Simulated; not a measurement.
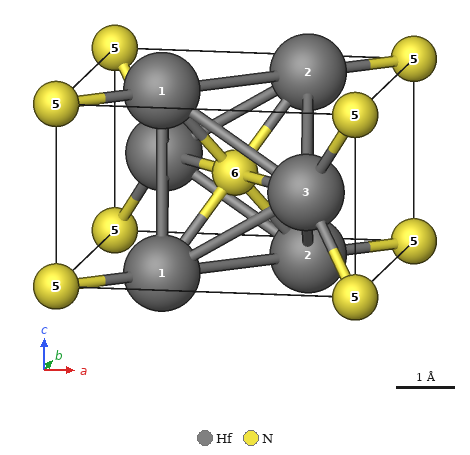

Figure 1. The structure as given in the input (ball-and-stick view of the cell of the calculation, seen slightly off an axis; atoms are numbered from 1 in the order of the input). An atom can appear more than once, as a periodic image.

Hf₂N: single-point calculation

System: Hf₂N (P4₂/mnm, 6 atoms in the cell).
Method: DFT PBEsol, scalar-relativistic, plane waves, PAW, no spin polarisation.

The structure derives from a Materials Project entry. It belongs to a series of runs on one base structure; here: states by energy: transport at constant relaxation time. Figures and captions count atoms from 1; the log counts them from 0 in places.

## Output
```
Warning: checkpoint.read: basis.xc_grid differs: saved 2, current 1 (points along each axis for each point of the dense box; where the key is left out runs that use forces, runs that use the stress, dielectric runs by a finite field, finite-displacement phonons, runs of phonons.displacement_patterns under a GGA or a meta-GGA, phonons by method: dfpt, dielectric runs by the response, runs on support functions, runs on PAW files under a meta-GGA or a hybrid on one, runs at kind: all_electron or under a hybrid on a GGA, runs under a text's formulas of a gradient, and runs on PAW files that evaluate rPW86 or Becke's exchange or LYP's correlation can take a finer level, which can go by the root key accuracy; a number is taken as typed: the saved number, typed, holds this deck to the state's level, where the deck is accepted there); the SCF iterates at this deck's level from the saved density; a trajectory continued from that state goes on on another energy surface; basis.xc_grid: 2, typed and accepted, keeps it on the saved one
band count auto-derived: 70 (N_el = 114.0; filled up to band 57; 69 by the electrons, moments and atoms)
Engine: dft, x86_64-unknown-linux-gnu
Pseudopotentials: kind: paw
Pseudopotential: Hf, paw, valence charge 26, recommended cutoff 420 eV (normal), Hf.paw
Pseudopotential: N, paw, valence charge 5, recommended cutoff 420 eV (normal), N.paw
Functional definition: PBEsol
  exchange = pbesol_x
  correlation = pbesol_c
Crystal: 6 atoms, lattice volume = 90.544 Å³
Basis set: ecut = 420 eV, 1795 PW (Γ)
Bands: 70, of which v1, the nominal top of the filled ones, is band 57 counted from 1 (56 counted from 0)
Symmetry: 16 space group operations
Space group: P42/mnm (ITA 136), of the structure as read, at distance tolerance 4.5e-5 Å
k-points: 105 of 768
Non-local potential: Hf, projectors of the file, l = 0: 3, l = 1: 2, l = 2: 2, l = 3: 3
Non-local potential: N, projectors of the file, l = 0: 2, l = 1: 2, l = 2: 1
PAW form: soft (Blöchl's): semilocal exchange-correlation on the pseudo side does not see the compensation charge
PAW frozen core: Hf, regenerated for the run's functional, and the local potential with it (the file was generated under x = pbe(κ = 0.804, μ = 0.2195149727645171), c = pbe(β = 0.06672455060314922))
PAW frozen core: N, regenerated for the run's functional, and the local potential with it (the file was generated under x = pbe(κ = 0.804, μ = 0.2195149727645171), c = pbe(β = 0.06672455060314922))
PAW one-centre angular grid: Hf, 590 points (default); XC on 64 Gauss nodes
PAW one-centre angular grid: N, 110 points (default); XC on 64 Gauss nodes
Initial density: read from a saved state, or passed on in memory by an earlier SCF of this step, an earlier step, the calling program or the single point that the run made first
Initial wavefunctions: pseudopotential atomic-orbital guess
Functional: x = pbesol(κ = 0.804, μ = 0.12345679012345678), c = pbesol(β = 0.046)
iter 1 solved again at ethr=2.06e-8 eV; its pass at ethr=3.10e-3 eV (dr2=2.35e-5 eV) is discarded
SCF iter   1: F=—  HF=-63157.183476 eV  |F-HF|=—  |Δ(HF+E_count)|=         —  Δρ=5.11e-7  dr2=1.25e-10  ethr=2.06e-8  ⟨swp⟩=3.8  Hψ=44529  notcnv=0
eigensolver tolerance schedule: the retry pair's looser diagonalisation over-reported the residual by 187700.09 of it (diagonalisation noise at an unbounded share of the residual, at the tolerance the schedule requests for it); recorded, not acted on — ethr = c·dr2/N_el stays at c = 1.0e-1
preconditioner: auto → Kerker (q_TF=auto, 2.835 Å⁻¹)  [metal: Δε(μ)=0.009 eV  Ē_g=18.051 eV  σ=0.150 eV  W_gap=0.02  n_scr=38 (ndim 8)  ℏωp=40.2 eV  f_vac=0.000  D(μ)=2.45/eV (n_scr^D=10)]
SCF iter   2: F=-63157.183476 eV  HF=-63157.183476 eV  |F-HF|=7.28e-12  |Δ(HF+E_count)|=   3.35e-9  Δρ=2.87e-7  dr2=2.71e-11  ethr=1.00e-12  ⟨swp⟩=8.5  Hψ=33801  notcnv=0
SCF 1 converged in 2 iterations: F = -63157.183476 eV  dr2 = 2.71e-11
  greatest PAW one-centre occupation: 0.998 electrons in one spin orbital (limit 2), on the Hf atom at site 1 (counted from 0), in its partial waves of l = 3
NSCF: frozen V_eff on 8 k-points
SCF converged after 2 iterations
Free energy (F): -63157.183476 eV
Harris-Foulkes:  -63157.183476 eV  (|F-HF|=7.28e-12)
Internal energy: -63156.998738 eV  (E = F + TS)
E sigma→0 (E₀):  -63157.091107 eV
Entropy (-TS):   -0.184738 eV (-30.790 meV/atom)
Fermi energy:    21.197045 eV
--- Per-component energies (eV) ---
  E_band       = 410.742249
  E_kinetic    = 1963.779819
  E_local      = -19857.970991  (includes V_loc(G=0)·N_el)
  E_nonlocal   = -4862.543267
  E_hartree    = 9374.228725
  E_xc         = -1313.232764
  E_vxc        = -1220.701689  (∫ρ·V_xc dr)
  E_paw        = -27474.223066  (= ΣΔE_a)
  E_vpaw       = 5639.720662  (= ΣTr[D̂ρ^β])
  E_aug_tail   = 0.000184  (compensation charges beyond the density's cutoff)
  E_ewald      = -20992.097942
  E_core_change = 5.060564  (= ΣΔE_core)
  E_smearing   = -0.184738  (= −TS)
  E_closure    = -0.000000  (closes the sum)
  Σ components = -63157.183476   (vs F -63157.183476, Δ=0.00e0)
--- Band table (eV; the first three rows and the last of 105) ---
  k-point 0: bands = ["-40.4470", "-40.3786", "-40.3786", "-40.3484", "-9.9712", "-9.4573", "-9.3920", "-9.3920", "-9.1585", "-8.9993", "-8.9134", "-8.9134", "-8.7864", "-8.7864", "-8.7834", "-8.7483", "4.9532", "6.7851", "9.5940", "9.6000", "9.6000", "9.6183", "9.6315", "9.6429", "9.6429", "9.6446", "9.6446", "9.6475", "9.6532", "9.6535", "9.6569", "9.6569", "9.6569", "9.6719", "9.6738", "9.6738", "9.6850", "9.6852", "9.6852", "9.6870", "9.6924", "9.7110", "9.7119", "9.7224", "9.7224", "9.7564", "14.3585", "14.3585", "15.6075", "16.3741", "16.6537", "16.6537", "17.7124", "19.0117", "21.0704", "21.9543", "22.2060", "22.3134", "22.3134", "22.7618", "22.9451", "22.9451", "23.9569", "24.3108", "24.4570", "24.4570", "27.3668", "27.3668", "27.9035", "27.9314"]
  k-point 1: bands = ["-40.4442", "-40.3775", "-40.3775", "-40.3490", "-9.9530", "-9.4432", "-9.3791", "-9.3791", "-9.1799", "-9.0118", "-8.9430", "-8.9430", "-8.8216", "-8.7924", "-8.7924", "-8.7581", "5.0121", "6.7752", "9.5971", "9.6034", "9.6034", "9.6210", "9.6307", "9.6377", "9.6377", "9.6449", "9.6449", "9.6494", "9.6497", "9.6514", "9.6586", "9.6614", "9.6614", "9.6720", "9.6720", "9.6750", "9.6832", "9.6868", "9.6868", "9.6877", "9.6953", "9.7091", "9.7112", "9.7196", "9.7196", "9.7535", "14.4848", "14.4848", "15.3733", "16.6475", "16.6580", "16.6580", "17.5635", "19.1428", "20.9738", "21.6885", "21.6885", "21.7186", "22.3627", "22.9489", "23.5054", "23.5054", "24.0876", "24.4053", "24.4053", "24.5425", "27.4529", "27.4529", "27.6127", "27.8479"]
  k-point 2: bands = ["-40.4361", "-40.3743", "-40.3743", "-40.3507", "-9.9009", "-9.4023", "-9.3422", "-9.3422", "-9.2357", "-9.0536", "-9.0212", "-9.0212", "-8.9214", "-8.8128", "-8.8128", "-8.7872", "5.1749", "6.7391", "9.6059", "9.6127", "9.6127", "9.6286", "9.6287", "9.6287", "9.6297", "9.6436", "9.6466", "9.6468", "9.6468", "9.6551", "9.6637", "9.6637", "9.6637", "9.6724", "9.6724", "9.6775", "9.6782", "9.6894", "9.6897", "9.6897", "9.6936", "9.7090", "9.7127", "9.7127", "9.7152", "9.7448", "14.8292", "14.8292", "15.0198", "16.6640", "16.6640", "17.1554", "17.1820", "19.4890", "20.7235", "20.9120", "20.9120", "21.2742", "22.6444", "23.4742", "24.1280", "24.1280", "24.2580", "24.2580", "24.3505", "25.2059", "27.1700", "27.5977", "27.5977", "27.6446"]
  k-point 104: bands = ["-40.3789", "-40.3789", "-40.3630", "-40.3630", "-9.7985", "-9.7985", "-9.5520", "-9.5520", "-9.0485", "-9.0485", "-9.0119", "-9.0119", "-9.0060", "-9.0060", "-8.8666", "-8.8666", "6.0726", "6.0726", "9.6245", "9.6245", "9.6430", "9.6430", "9.6442", "9.6442", "9.6463", "9.6463", "9.6487", "9.6487", "9.6490", "9.6490", "9.6629", "9.6629", "9.6732", "9.6732", "9.6739", "9.6739", "9.6793", "9.6793", "9.6901", "9.6901", "9.6917", "9.6917", "9.6933", "9.6933", "9.7263", "9.7263", "15.4257", "15.4257", "15.7173", "15.7173", "16.2180", "16.2180", "19.4647", "19.4647", "20.2969", "20.2969", "20.6249", "20.6249", "22.4853", "22.4853", "24.1174", "24.1174", "25.8448", "25.8448", "26.9481", "26.9481", "27.5116", "27.5116", "28.0184", "28.0184"]
```

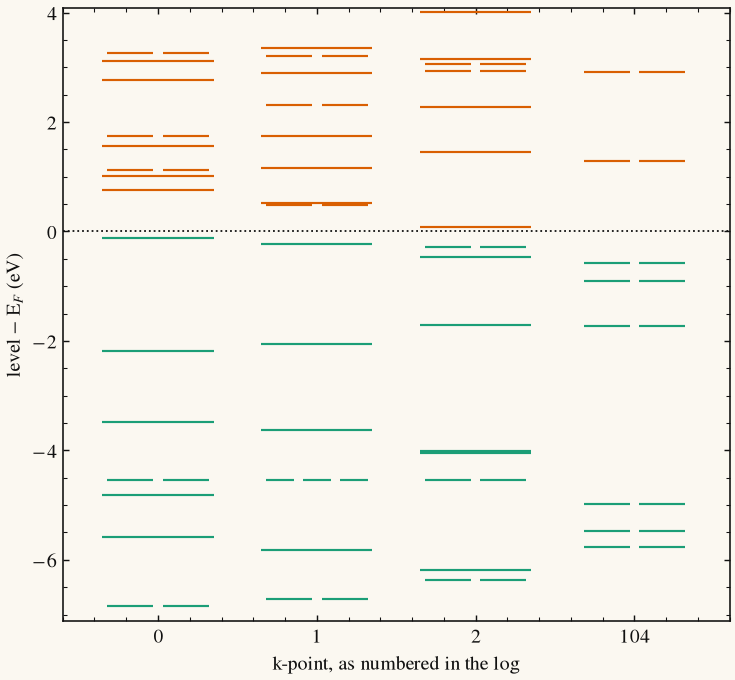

Figure 2. Kohn–Sham levels near the Fermi level (dotted) at the few k-points that the log prints; levels within 0.02 eV of each other stand side by side. The system is metallic on the full mesh.

This output came from the following input.

## The input
```yaml
crystal:
  lattice:
    - [5.2959703738, 0.0, 0.0]
    - [0.0, 5.2959703738, 0.0]
    - [0.0, 0.0, 3.2282606992]
  atoms:
    - { symbol: Hf, position: [0.2953075331, 0.2953075331, 0.0] }
    - { symbol: Hf, position: [0.7046924669, 0.7046924669, 0.0] }
    - { symbol: Hf, position: [0.7953075331, 0.2046924669, 0.5] }
    - { symbol: Hf, position: [0.2046924669, 0.7953075331, 0.5] }
    - { symbol: "N", position: [0.0, 0.0, 0.0] }
    - { symbol: "N", position: [0.5, 0.5, 0.5] }
basis:
  ecutwfc: 420
kpoints:
  mp_grid: { grid: [8, 8, 12] }
hamiltonian:
  xc: pbesol
scf:
  occupations: { method: fermi_dirac, width: 0.15 }
output:
  eigenvalues: true
  states_by_energy: {}
checkpoint:
  read: start.run
  write: ck
  compress: false
  write_wavefunctions: false
  write_every: 100000
```

Command:
```bash
dft run input.yaml --threads 2 --pin off --max-ram 6144MiB --backend cpu --events-out ev --progress --plain --runs-dir out
```

## Results in brief

```tsv
quantity	value
outcome	converged
space group (tolerance 0.01 Å)	P4₂/mnm (136)
electrons treated	114
free energy	−63157.1835 eV
Fermi energy	21.197 eV
gap on the k-point mesh	none (metallic)
hardware	2 threads of Intel Xeon (Granite Rapids), 32 GiB of memory available, shared host
wall time	17 min (CPU time 32 min)
peak memory	1.5 GiB
```

## Remarks

Results for this metal are sensitive to the k-point mesh. Spin–orbit coupling is left out, which matters for Hf.
